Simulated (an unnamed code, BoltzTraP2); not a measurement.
# MgTe: deformation potentials from strained cells

What does a small strain do to the gap and valleys of MgTe? The cell was relaxed beforehand at this level; its volume lies 4.9 % under that of the starting entry.

Main program and level: unnamed code; DFT LDA, scalar-relativistic, plane waves, PAW.

## 1. Starting point

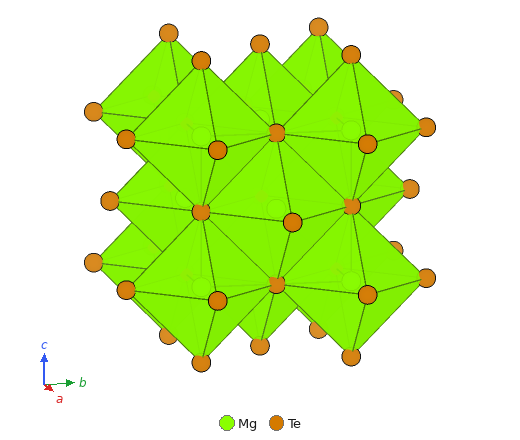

The cell as given, slightly off an axis (magnesium green, tellurium orange). This picture shows the conventional cell, with its axes. Some periodic images of atoms are drawn too.

## 2. Tighter thresholds

The runs that follow take small differences, which need a base closer to rest than an ordinary relaxation gives.

Input file input.yaml:

```yaml
crystal:
  lattice:
    - [0.0, 2.9229072283, 2.9229072283]
    - [2.9229072283, 0.0, 2.9229072283]
    - [2.9229072283, 2.9229072283, 0.0]
  atoms:
    - { symbol: Mg, position: [0.0, 0.0, 0.0] }
    - { symbol: Te, position: [0.5, 0.5, 0.5] }
kpoints:
  mp_grid: { grid: [10, 10, 10] }
hamiltonian:
  xc: lda
scf:
  occupations: { method: fixed }
output:
  forces: true
  stress: true
  eigenvalues: true
relax:
  adjacent_minimum: "off"
  f_tol: 0.001
  max_steps: 60
  cell: { stress_tol: 0.01 }
```

Launch:

```
$ dft run input.yaml --threads 2 --pin off --max-ram 5120MiB --backend cpu --events-out ev --progress --plain --runs-dir out
```

Numbers of over 12 decimals in the logs are rounded to 6 here.

The log of the run:

```text
Engine: dft, x86_64-unknown-linux-gnu
Pseudopotentials: kind: paw
Pseudopotential: Mg, paw, valence charge 10, recommended cutoff 420 eV (normal), Mg.paw
Pseudopotential: Te, paw, valence charge 16, recommended cutoff 420 eV (normal), Te.paw
Functional definition: SPW92
  exchange = slater_x
  correlation = pw_c
Crystal: 2 atoms, lattice volume = 49.943 Å³
Basis set: ecut = 420 eV, 941 PW (Γ)
[...]
--- Relaxed structure (1 steps of the walk, 1 accepted, 1 SCFs on fresh bases) ---
  F+E_penalty+E_count = -8730.49938249 eV   max|allowed force component| = 1.101e-29 eV/Å   (the final SCF, on the basis selected at the relaxed cell)
  cell:  # Å, volume = 49.9431 Å³
    - [0.0, 2.9229072283, 2.9229072283]
    - [2.9229072283, 0.0, 2.9229072283]
    - [2.9229072283, 2.9229072283, 0.0]
  atoms:
    - { symbol: Mg, position: [0.0, 0.0, 0.0] }
    - { symbol: Te, position: [0.5, 0.5, 0.5] }
[key lines of the parts left out:]
SCF converged after 5 iterations
Free energy (F): -8730.499382 eV
Fermi energy:    8.089274 eV
P = ⅓ Tr σ = -0.0033 GPa (-0.033 kbar)
```

Elapsed: 2 s, on 2 threads of Intel Xeon Platinum 8375C at 2.90GHz (Ice Lake), shared host; peak memory 0.39 GiB.

Little changed from the start: no atom moved by 0.005 Å and no cell edge by 0.1 %.

This step gave:

* free energy: -8730.4994 eV
* pressure: -0.003268 GPa
* energy per atom: -4365.2497 eV
* volume per atom: 24.97 Å³
* VBM k: 0, 0, 0
* CBM k: 0, -0.5, -0.5
* gap on the ground-state mesh: 0.3900 eV
* direct gap on the ground-state mesh: 2.333 eV

## 3. Effective masses

Central differences along 13 directions give the curvature at each extremum. Two step lengths are used, which the caption names.

input.yaml, the sections that differ from step 2:

```yaml
scf:
  occupations: { method: gaussian, width: 0.01 }
  n_extra_bands: 8
output:
  eigenvalues: true
  eigenstates:
    kpoints:
      - [0.0, -0.5, -0.5]
      - [0.0, -0.496278439, -0.496278439]
      - [0.003721561, -0.5, -0.496278439]
      - [0.003721561, -0.496278439, -0.5]
      - [0.002631541, -0.497368459, -0.494736918]
      - [-0.002631541, -0.497368459, -0.5]
      - [0.002631541, -0.494736918, -0.497368459]
      - [-0.002631541, -0.5, -0.497368459]
      [... 98 more points cut here ...]
checkpoint:
  read: start.run
  write: ck
  compress: false
  write_wavefunctions: false
  write_every: 100000
# crystal, kpoints, hamiltonian: as in step 2
# relax: removed
```

The log of the run:

```text
[...]
Crystal: 2 atoms, lattice volume = 49.943 Å³
Basis set: ecut = 420 eV, 941 PW (Γ)
Bands: 21, of which v1, the nominal top of the filled ones, is band 13 counted from 1 (12 counted from 0)
Symmetry: 48 space group operations
[...]
k-points: 47 of 1000
[...]
--- Band table (eV; the first three rows and the last of 47) ---
  k-point 0: bands = [... 9 lower, -3.6895, 8.0893, 8.0893, 8.0893, 10.4235, 14.1030, 14.1030, 14.1030, ... 4 higher]
  k-point 1: bands = [... 9 lower, -3.5998, 7.1793, 8.0230, 8.0230, 11.1058, 13.9363, 14.2666, 14.2666, ... 4 higher]
  k-point 2: bands = [... 9 lower, -3.3447, 5.6943, 7.8653, 7.8653, 11.5979, 13.8782, 13.8782, 14.3736, ... 4 higher]
  k-point 46: bands = [... 9 lower, -2.0356, 4.3255, 5.0014, 5.2393, 10.9623, 13.4659, 13.9817, 15.6995, ... 4 higher]
[key lines of the parts left out:]
SCF converged after 3 iterations
Free energy (F): -8730.499382 eV
Fermi energy:    8.284292 eV
```

Wall time 2.1 s (2 threads); peak memory 0.39 GiB.

This step gave:

```
gap                             : 0.3851 eV
least direct gap at the extrema : 2.333 eV
```

Principal masses from central differences at 0.008 and 0.03 1/Å; none where several bands meet, where no mass tensor could be fitted or where the gap at the point is too small for a parabola. Band extrema:

```
      band     point  k1      k2       k3  valleys in the zone  degeneracy  E - E_VBM (eV)  direct gap there (eV)  m1 (m_e)  m2 (m_e)  m3 (m_e)  DOS mass of one valley (m_e)  conductivity mass (m_e)  non-parabolicity (1/eV)
conduction         X   0    -0.5     -0.5                    3           1          0.3851                  2.333     0.165     0.165     0.459                         0.232                     0.21                        -
   valence  Γ-K 0.17   0  0.0645  -0.0645                   12           1               0                  3.108     0.183     0.634      7.29                         0.946                    0.418                        -
```

The refined gap is 0.385 eV, 5 meV under the value on the ground-state mesh, which misses an extremum. Spin–orbit coupling is left out, and with these heavy atoms it can move the edges and change the masses.

## 4. Strained cell: uniform, +0.5 %

Uniform scaling of the cell gives the volume potentials and the stiffness against it.

The cell differs from the one that the last finished run ended in (a 4.134 → 4.154 Å, b 4.134 → 4.154 Å, c 4.134 → 4.154 Å).

Input file input.yaml:

```yaml
crystal:
  lattice:
    - [0.0, 2.9375217644, 2.9375217644]
    - [2.9375217644, 0.0, 2.9375217644]
    - [2.9375217644, 2.9375217644, 0.0]
  atoms:
    - { symbol: Mg, position: [0.0, 0.0, 0.0] }
    - { symbol: Te, position: [0.5, 0.5, 0.5] }
kpoints:
  mp_grid: { grid: [8, 8, 8] }
hamiltonian:
  xc: lda
scf:
  occupations: { method: gaussian, width: 0.01 }
  n_extra_bands: 6
output:
  forces: true
  stress: true
  eigenvalues: true
  eigenstates:
    kpoints:
      - [0.0, 0.5, 0.5]
      - [0.5, 0.0, 0.5]
      - [0.5, 0.5, 0.0]
      - [0.0, -0.064499168, 0.064499168]
      - [-0.064499168, 0.0, 0.064499168]
      - [-0.064499168, 0.064499168, 0.0]
      - [-0.064499168, -0.128998337, -0.064499168]
      - [-0.064499168, -0.064499168, -0.128998337]
      - [-0.128998337, -0.064499168, -0.064499168]
  write_potential: true
  volumetric_format: npy
```

The log of the run:

```text
[...]
Crystal: 2 atoms, lattice volume = 50.696 Å³
Basis set: ecut = 420 eV, 965 PW (Γ)
Bands: 19, of which v1, the nominal top of the filled ones, is band 13 counted from 1 (12 counted from 0)
Symmetry: 48 space group operations
[...]
k-points: 29 of 512
[...]
k-point 0: bands = [... 9 lower, -3.8012, 7.8885, 7.8885, 7.8885, 10.1221, 13.9140, 13.9140, 13.9140, ... 2 higher]
  k-point 1: bands = [... 9 lower, -3.6654, 6.6259, 7.7918, 7.7918, 11.0198, 13.7420, 14.0863, 14.0863, ... 2 higher]
  k-point 2: bands = [... 9 lower, -3.2944, 4.8194, 7.5865, 7.5865, 11.3314, 13.2841, 13.2841, 14.4765, ... 2 higher]
  k-point 28: bands = [... 9 lower, -2.1954, 4.5097, 4.5097, 5.0220, 11.1887, 13.1959, 14.3290, 14.3290, ... 2 higher]
[key lines of the parts left out:]
SCF converged after 6 iterations
Free energy (F): -8730.496317 eV
Fermi energy:    8.079001 eV
P = ⅓ Tr σ = -0.7657 GPa (-7.657 kbar)
```

Elapsed: 1 s, on 2 threads; peak memory 0.37 GiB.

From the run's Fermi level; bands 1 to 13 are filled. Levels at the listed points:

```
     k1       k2       k3  band 11 (eV)  band 12 (eV)  band 13 (eV)  band 14 (eV)  band 15 (eV)  band 16 (eV)
      0      0.5      0.5        -4.459        -2.092        -2.092        0.1905         2.805          9.98
    0.5        0      0.5        -4.459        -2.092        -2.092        0.1905         2.805          9.98
    0.5      0.5        0        -4.459        -2.092        -2.092        0.1905         2.805          9.98
      0  -0.0645   0.0645          -1.1       -0.4323       -0.1851         2.827         5.537         5.968
-0.0645        0   0.0645          -1.1       -0.4323       -0.1851         2.827         5.537         5.968
-0.0645   0.0645        0          -1.1       -0.4323       -0.1851         2.827         5.537         5.968
-0.0645   -0.129  -0.0645          -1.1       -0.4323       -0.1851         2.827         5.537         5.968
-0.0645  -0.0645   -0.129          -1.1       -0.4323       -0.1851         2.827         5.537         5.968
 -0.129  -0.0645  -0.0645          -1.1       -0.4323       -0.1851         2.827         5.537         5.968
```

The pressure is -0.77 GPa.

The run ends at a pressure of -0.77 GPa.

## 5. Strained cell: uniform, -0.5 %

The same strain reversed: the difference of the two runs gives the linear term.

The cell differs from the one that the last finished run ended in (a 4.154 → 4.113 Å, b 4.154 → 4.113 Å, c 4.154 → 4.113 Å).

input.yaml: that of step 4 with these lines changed.

```diff
@@ -2,5 +2,5 @@
   lattice:
-    - [0.0, 2.9375217644, 2.9375217644]
-    - [2.9375217644, 0.0, 2.9375217644]
-    - [2.9375217644, 2.9375217644, 0.0]
+    - [0.0, 2.9082926922, 2.9082926922]
+    - [2.9082926922, 0.0, 2.9082926922]
+    - [2.9082926922, 2.9082926922, 0.0]
   atoms:
```

The log of the run:

```text
[...]
Crystal: 2 atoms, lattice volume = 49.198 Å³
Basis set: ecut = 420 eV, 941 PW (Γ)
Bands: 19, of which v1, the nominal top of the filled ones, is band 13 counted from 1 (12 counted from 0)
Symmetry: 48 space group operations
[...]
k-points: 29 of 512
[...]
k-point 0: bands = [... 9 lower, -3.5741, 8.2961, 8.2961, 8.2961, 10.7327, 14.2957, 14.2957, 14.2957, ... 2 higher]
  k-point 1: bands = [... 9 lower, -3.4314, 7.0126, 8.1924, 8.1924, 11.6044, 14.1568, 14.4910, 14.4910, ... 2 higher]
  k-point 2: bands = [... 9 lower, -3.0398, 5.1439, 7.9735, 7.9735, 11.8129, 13.7121, 13.7121, 15.0617, ... 2 higher]
  k-point 28: bands = [... 9 lower, -1.8616, 4.7734, 4.7734, 5.3287, 11.6866, 13.6700, 14.7494, 14.7494, ... 2 higher]
[key lines of the parts left out:]
SCF converged after 6 iterations
Free energy (F): -8730.496212 eV
Fermi energy:    8.494527 eV
P = ⅓ Tr σ = 0.8276 GPa (8.276 kbar)
```

Run time: 1 s. Hardware: 2 threads; peak memory 0.36 GiB; 1.7 s of CPU time.

From the run's Fermi level; bands 1 to 13 are filled. Levels at the listed points:

```
     k1       k2       k3  band 11 (eV)  band 12 (eV)  band 13 (eV)  band 14 (eV)  band 15 (eV)  band 16 (eV)
      0      0.5      0.5        -4.638        -2.184        -2.184        0.1984         2.699         10.19
    0.5        0      0.5        -4.638        -2.184        -2.184        0.1984         2.699         10.19
    0.5      0.5        0        -4.638        -2.184        -2.184        0.1984         2.699         10.19
      0  -0.0645   0.0645        -1.117       -0.4547        -0.194         3.011         5.503         5.937
-0.0645        0   0.0645        -1.117       -0.4547        -0.194         3.011         5.503         5.937
-0.0645   0.0645        0        -1.117       -0.4547        -0.194         3.011         5.503         5.937
-0.0645   -0.129  -0.0645        -1.117       -0.4547        -0.194         3.011         5.503         5.937
-0.0645  -0.0645   -0.129        -1.117       -0.4547        -0.194         3.011         5.503         5.937
 -0.129  -0.0645  -0.0645        -1.117       -0.4547        -0.194         3.011         5.503         5.937
```

The pressure is 0.83 GPa.

The run ends at a pressure of 0.83 GPa.

## 6. Strained cell: along z, +0.5 %

A stretch along z lowers the symmetry: it can split degenerate edges and shift valleys on the z axis against those on x and y.

The cell differs from the one that the last finished run ended in (a 4.113 → 4.144 Å, b 4.113 → 4.144 Å, c 4.113 → 4.134 Å).

input.yaml: that of step 5 with these lines changed.

```diff
@@ -2,5 +2,5 @@
   lattice:
-    - [0.0, 2.9082926922, 2.9082926922]
-    - [2.9082926922, 0.0, 2.9082926922]
-    - [2.9082926922, 2.9082926922, 0.0]
+    - [0.0, 2.9229072283, 2.9375217644]
+    - [2.9229072283, 0.0, 2.9375217644]
+    - [2.9229072283, 2.9229072283, 0.0]
   atoms:
```

The log of the run:

```text
[...]
Crystal: 2 atoms, lattice volume = 50.193 Å³
Basis set: ecut = 420 eV, 949 PW (Γ)
Bands: 19, of which v1, the nominal top of the filled ones, is band 13 counted from 1 (12 counted from 0)
Symmetry: 16 space group operations
[...]
k-points: 59 of 512
[...]
k-point 0: bands = [... 9 lower, -3.7264, 8.0126, 8.0126, 8.0422, 10.3226, 14.0118, 14.0540, 14.0540, ... 2 higher]
  k-point 1: bands = [... 9 lower, -3.5883, 6.7529, 7.9171, 7.9300, 11.2123, 13.8780, 14.1989, 14.2403, ... 2 higher]
  k-point 2: bands = [... 9 lower, -3.2105, 4.9260, 7.7129, 7.7146, 11.4904, 13.3971, 13.4528, 14.6694, ... 2 higher]
  k-point 58: bands = [... 9 lower, -2.1432, 3.6957, 6.1085, 6.1085, 8.4280, 10.9959, 18.2816, 18.2816, ... 2 higher]
[key lines of the parts left out:]
SCF converged after 6 iterations
Free energy (F): -8730.497734 eV
Fermi energy:    8.220847 eV
P = ⅓ Tr σ = -0.2555 GPa (-2.555 kbar)
```

Elapsed: 1.6 s, on 2 threads; peak memory 0.39 GiB; 2.9 s of CPU time.

From the run's Fermi level; bands 1 to 13 are filled. Levels at the listed points:

```
     k1       k2       k3  band 11 (eV)  band 12 (eV)  band 13 (eV)  band 14 (eV)  band 15 (eV)  band 16 (eV)
      0      0.5      0.5        -4.522        -2.158        -2.112        0.1788          2.76         9.962
    0.5        0      0.5        -4.522        -2.158        -2.112        0.1788          2.76         9.962
    0.5      0.5        0        -4.525        -2.112        -2.112        0.2072         2.775         10.06
      0  -0.0645   0.0645        -1.104       -0.4545       -0.1891         2.883         5.518         5.946
-0.0645        0   0.0645        -1.104       -0.4545       -0.1891         2.883         5.518         5.946
-0.0645   0.0645        0        -1.124       -0.4257       -0.2012         2.881         5.524         5.968
-0.0645   -0.129  -0.0645        -1.104       -0.4545       -0.1891         2.883         5.518         5.946
-0.0645  -0.0645   -0.129        -1.124       -0.4257       -0.2012         2.881         5.524         5.968
 -0.129  -0.0645  -0.0645        -1.104       -0.4545       -0.1891         2.883         5.518         5.946
```

At this level the gap is 0.36 eV on the k-mesh of the self-consistent run, which can miss the band edges.

## 7. Strained cell: along z, -0.5 %

The same strain reversed: the difference of the two runs gives the linear term.

The cell differs from the one that the last finished run ended in (a 4.144 → 4.123 Å, b 4.144 → 4.123 Å, γ 59.8 → 60.2°).

input.yaml: that of step 6 with these lines changed.

```diff
@@ -2,4 +2,4 @@
   lattice:
-    - [0.0, 2.9229072283, 2.9375217644]
-    - [2.9229072283, 0.0, 2.9375217644]
+    - [0.0, 2.9229072283, 2.9082926922]
+    - [2.9229072283, 0.0, 2.9082926922]
     - [2.9229072283, 2.9229072283, 0.0]
```

The log of the run:

```text
[...]
Crystal: 2 atoms, lattice volume = 49.693 Å³
Basis set: ecut = 420 eV, 941 PW (Γ)
Bands: 19, of which v1, the nominal top of the filled ones, is band 13 counted from 1 (12 counted from 0)
Symmetry: 16 space group operations
[...]
k-points: 59 of 512
[...]
k-point 0: bands = [... 9 lower, -3.6507, 8.1381, 8.1685, 8.1685, 10.5262, 14.1530, 14.1530, 14.1956, ... 2 higher]
  k-point 1: bands = [... 9 lower, -3.5103, 6.8818, 8.0507, 8.0635, 11.4071, 14.0163, 14.3342, 14.3749, ... 2 higher]
  k-point 2: bands = [... 9 lower, -3.1256, 5.0342, 7.8418, 7.8436, 11.6509, 13.5399, 13.5953, 14.8645, ... 2 higher]
  k-point 58: bands = [... 9 lower, -2.0063, 3.7785, 6.1857, 6.1857, 8.5311, 11.0786, 18.4596, 18.4596, ... 2 higher]
[key lines of the parts left out:]
SCF converged after 6 iterations
Free energy (F): -8730.497702 eV
Fermi energy:    8.349863 eV
P = ⅓ Tr σ = 0.2754 GPa (2.754 kbar)
```

It took 1.5 s on 2 threads; peak memory 0.4 GiB; 2.6 s of CPU time.

From the run's Fermi level; bands 1 to 13 are filled. Levels at the listed points:

```
     k1       k2       k3  band 11 (eV)  band 12 (eV)  band 13 (eV)  band 14 (eV)  band 15 (eV)  band 16 (eV)
      0      0.5      0.5        -4.575        -2.164        -2.118          0.21         2.744         10.06
    0.5        0      0.5        -4.575        -2.164        -2.118          0.21         2.744         10.06
    0.5      0.5        0        -4.571        -2.164        -2.164        0.1812         2.729         10.11
      0  -0.0645   0.0645        -1.113       -0.4331       -0.1906         2.952         5.521          5.96
-0.0645        0   0.0645        -1.113       -0.4331       -0.1906         2.952         5.521          5.96
-0.0645   0.0645        0        -1.093       -0.4624       -0.1786         2.954         5.515         5.938
-0.0645   -0.129  -0.0645        -1.113       -0.4331       -0.1906         2.952         5.521          5.96
-0.0645  -0.0645   -0.129        -1.093       -0.4624       -0.1786         2.954         5.515         5.938
 -0.129  -0.0645  -0.0645        -1.113       -0.4331       -0.1906         2.952         5.521          5.96
```

The run ends at a pressure of 0.28 GPa.

## 8. Strained cell: shear along [111], +0.5 %

A shear along [111] gives the trigonal potential and C44.

The cell differs from the one that the last finished run ended in (a 4.123 → 4.154 Å, b 4.123 → 4.154 Å, c 4.134 → 4.154 Å, α 59.9 → 59.3°, β 59.9 → 59.3°, γ 60.2 → 59.3°).

input.yaml: that of step 7 with these lines changed.

```diff
@@ -2,5 +2,5 @@
   lattice:
-    - [0.0, 2.9229072283, 2.9082926922]
-    - [2.9229072283, 0.0, 2.9082926922]
-    - [2.9229072283, 2.9229072283, 0.0]
+    - [0.0292290723, 2.9375217644, 2.9375217644]
+    - [2.9375217644, 0.0292290723, 2.9375217644]
+    - [2.9375217644, 2.9375217644, 0.0292290723]
   atoms:
```

The log of the run:

```text
[...]
Crystal: 2 atoms, lattice volume = 49.939 Å³
Basis set: ecut = 420 eV, 947 PW (Γ)
Bands: 19, of which v1, the nominal top of the filled ones, is band 13 counted from 1 (12 counted from 0)
Symmetry: 12 space group operations
[...]
k-points: 65 of 512
[...]
k-point 0: bands = [... 9 lower, -3.6877, 7.9871, 8.1439, 8.1439, 10.4200, 13.9661, 14.1780, 14.1780, ... 2 higher]
  k-point 1: bands = [... 9 lower, -3.5472, 6.8486, 7.9093, 8.0368, 11.2937, 13.9796, 14.1981, 14.3431, ... 2 higher]
  k-point 2: bands = [... 9 lower, -3.1622, 5.0065, 7.7057, 7.8103, 11.5427, 13.4376, 13.5142, 14.7618, ... 2 higher]
  k-point 64: bands = [... 9 lower, -2.4832, 2.9174, 7.6040, 7.6040, 11.3544, 12.6394, 12.6394, 14.3424, ... 2 higher]
[key lines of the parts left out:]
SCF converged after 6 iterations
Free energy (F): -8730.496594 eV
Fermi energy:    8.311365 eV
P = ⅓ Tr σ = 0.0088 GPa (0.088 kbar)
```

It took 1.7 s on 2 threads; peak memory 0.4 GiB; 3.1 s of CPU time.

From the run's Fermi level; bands 1 to 13 are filled. Levels at the listed points:

```
     k1       k2       k3  band 11 (eV)  band 12 (eV)  band 13 (eV)  band 14 (eV)  band 15 (eV)  band 16 (eV)
      0      0.5      0.5        -4.574        -2.225          -2.1        0.1675         2.729         10.04
    0.5        0      0.5        -4.574        -2.225          -2.1        0.1675         2.729         10.04
    0.5      0.5        0        -4.574        -2.225          -2.1        0.1675         2.729         10.04
      0  -0.0645   0.0645        -1.094       -0.4815       -0.2456         2.871         5.527         5.844
-0.0645        0   0.0645        -1.094       -0.4815       -0.2456         2.871         5.527         5.844
-0.0645   0.0645        0        -1.094       -0.4815       -0.2456         2.871         5.527         5.844
-0.0645   -0.129  -0.0645        -1.181       -0.4675        -0.165         2.902         5.457             6
-0.0645  -0.0645   -0.129        -1.181       -0.4675        -0.165         2.902         5.457             6
 -0.129  -0.0645  -0.0645        -1.181       -0.4675        -0.165         2.902         5.457             6
```

The run ends at a pressure of 0.01 GPa.

[end of part 1 of 2]

[Launcher and loader lines and one remark on files are left out of these logs.]

[Logs are printed without paths, hosts, clocks, repeated set-up lines and the standing remarks that a program may print on its own settings, such as how far it seeks lower states.]

[Hosts, paths, dates, database ids (printed as entryN), source tags and the programs' standing remarks are cut or masked in the printed files.]
